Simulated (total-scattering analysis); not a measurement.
# Neighbours in liquid Co₄₈Ni₁₈Cr₃₃

Liquid Co₄₈Ni₁₈Cr₃₃ at 2320 K, in a periodic box of 600 atoms; classical molecular dynamics, 2NN MEAM potential (Wang, Kwon, Kim and Lee, npj Comput. Mater. 9, 60 (2023)). The density is 7.38 g/cm³, the mean pressure 3.0 GPa. All curves are averages over 8.4 ps. How it was made: 600 atoms placed at random at 7.27 g/cm³, melted at 2940 K for 8 ps, cooled at 100 K/ps. Whether it lies above its melting point isn't tested.

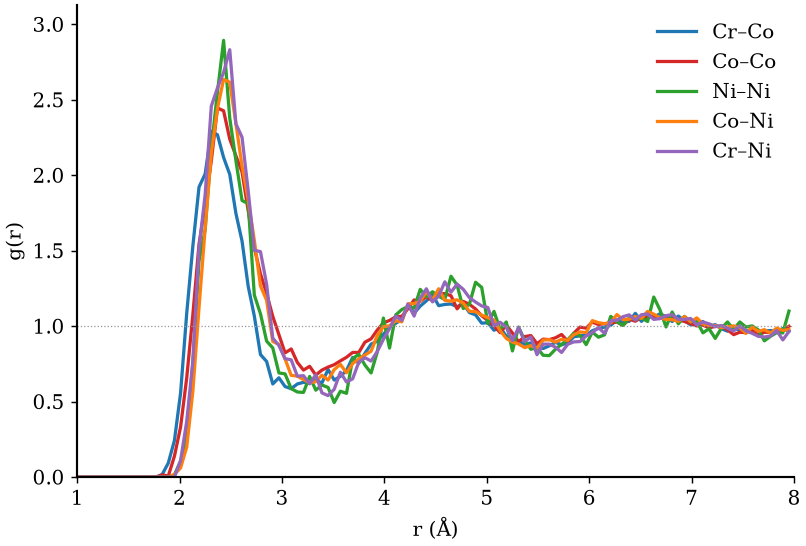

The Cr–Co curve has its first peak at 2.34 Å and its first minimum at 3.08 Å. Counting up to there gives 4.43 Co atoms around each Cr. The count from the other side follows from the composition: 4.43 × 0.333/0.485 = 3.04 Cr around each Co. g(r) doesn't fall to zero there (it stays at 0.60), so the count depends somewhat on where the shell is taken to end. Far out g(r) tends to 1, the average density: there is no long-range order. Cr–Cr is not drawn, to keep the plot readable. Where g is still large at the end of a shell, the count depends much on where that end is set.

| pair a–b | first peak (Å) | end of the first shell (Å) | g there | b around a | a around b |
| --- | --- | --- | --- | --- | --- |
| Cr–Co | 2.34 | 3.08 | 0.60 | 4.43 | 3.04 |
| Co–Co | 2.39 | 3.38 | 0.71 | 6.20 | 6.20 |
| Ni–Ni | 2.43 | 3.18 | 0.57 | 1.83 | 1.83 |
| Co–Ni | 2.44 | 3.24 | 0.64 | 2.04 | 5.44 |
| Cr–Ni | 2.50 | 3.46 | 0.58 | 2.46 | 4.51 |
| Cr–Cr | 2.58 | 3.54 | 0.64 | 5.07 | 5.07 |

Measured cost: 2.7 min on 1 thread of Intel Xeon Platinum 8259CL at 2.50GHz (Skylake/Cascade Lake), shared host (LAMMPS, dynamics of 14677 steps in all, Cr200Co291Ni109, 600 atoms).
